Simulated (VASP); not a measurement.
# Structure of LuN

LuN in the cubic space group Fm3̄m, a = 4.711 Å. The picture shows the structure after relaxing cell and atoms with vdW-DF in VASP.

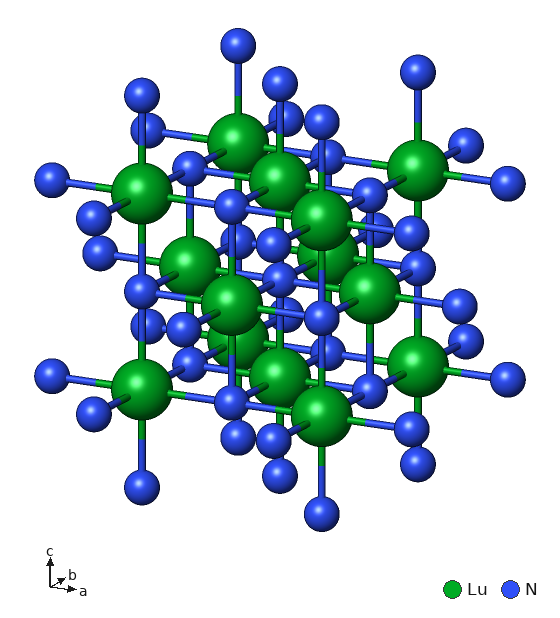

Atoms beyond the cell are drawn where they complete the neighbours of those inside.

Around each Lu lie six N, at the corners of a regular octahedron, 2.36 Å away. The LuN₆ octahedra share edges and corners with one another. Each N is bound to six Lu. Taken together, the bonds run through the whole crystal in three dimensions.

With 4 formula units in a cell of 104.6 Å³ the density is 12.00 g/cm³.

Cost of the run (VASP, cell relaxation, vdW-DF-cx, LuN, 2 atoms, k-mesh 8×8×8, cutoff 520 eV): 45 s of wall time on 2 MPI ranks of AMD EPYC 9R45 (Zen 5), shared host.
